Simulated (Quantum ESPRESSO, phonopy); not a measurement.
## Al: B_T against temperature, fitted and tested on a withheld row

System: Al, 1 Al in the cell, space group Fm-3m. Cell as run: a = 2.817, b = 2.817, c = 2.817 Å, angles 60.0, 60.0, 60.0°, 1 atoms. From the study “Grüneisen parameters and expansion of Al (Fm-3m)”.

Method: DFT LDA, scalar-relativistic, plane waves, GBRV ultrasoft pseudopotentials (Quantum ESPRESSO 7.5). Settings shared by all rows: cutoff 40 Ry. The q-mesh is coarse, and the expansion can converge slowly with it.

Phonopy-qha, vinet fit of F(V) at each temperature; no electronic free energy.

Results; the value marked ? is withheld:

```tsv
temperature (K)	B_T (GPa)
75	80.00
100	79.43
125	78.76
150	78.01
175	77.21
200	76.39
225	75.54
250	74.67
275	73.78
300	72.88
325	?
350	71.02
375	70.08
400	69.12
425	68.15
450	67.16
475	66.17
```

Choose a law, fit it, and give the withheld B_T (temperature = 325 K).

**Law.** Once most modes are excited, both the growth of the volume and the vibrations' own part of the curvature go almost in proportion to T, so B_T is close to a straight line. Only rows from 300 K up are used. In symbols, B_T = c0 + c1 τ, τ = T/100 K, with B_T in GPa.

**Fit.** Least squares on 7 rows: the means are 3.96429 for τ and 69.2257 for the value; the sums about the means are Sxx = 2.17857 and Sxy = -8.35857. So c1 = Sxy/Sxx = -3.8367 and c0 = 69.2257 − c1 × 3.96429 = 84.4356.

```tsv
temperature (K)	τ	computed	fit	computed − fit
300	3	72.88	72.925	-0.046
350	3.5	71.02	71.007	0.013
375	3.75	70.08	70.048	0.032
400	4	69.12	69.089	0.031
425	4.25	68.15	68.130	0.020
450	4.5	67.16	67.170	-0.010
475	4.75	66.17	66.211	-0.041
```

The modulus falls by 3.84 GPa for each 100 K, 5.3 % of its value at 300 K.

**Prediction.** At temperature = 325 K, τ = 3.25, so the law predicts 71.966 GPa. The computed value is 71.96 GPa, within one unit of its last digit of the prediction. The row lies between fitted rows, so this is an interpolation. The miss is of the size of the rounding of the printed values.

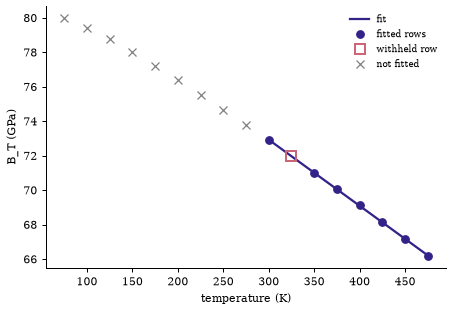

The rows, the fitted law and the withheld row.

Measured cost of this study's runs, whether or not they are used above (Quantum ESPRESSO's pw.x, LDA, Al, cutoff 40 Ry), all on 8 MPI ranks of Intel Xeon Platinum 8488C (Sapphire Rapids), shared host:

| run | atoms | k-mesh | supercell | runs | wall time |
| --- | --- | --- | --- | --- | --- |
| SCF | 1 | 8×8×8 | – | 1 | 1.4 s |
| cell relaxation | 1 | 16×16×16 | – | 1 | 4.2 s |
| SCF | 1 | 16×16×16 | – | 6 | 1.9 to 2 s each |
| SCF | 27 in the unit cell | 5×5×5 | 3×3×3 | 6 | 69 s to 2 min each |

[Logs are printed without paths, hosts, clocks, repeated set-up lines and the standing remarks that a program may print on its own settings, such as how far it seeks lower states.]

[Hosts, paths, dates, database ids (printed as entryN), source tags and the programs' standing remarks are cut or masked in the printed files.]

[A step with changed settings may run another functional than the one named; its input shows which.]

[Pressures of single members of a volume series are the stress at the run's cutoff; with an incomplete basis they can lie off −dE/dV of the same runs, and they are not shown converged.]
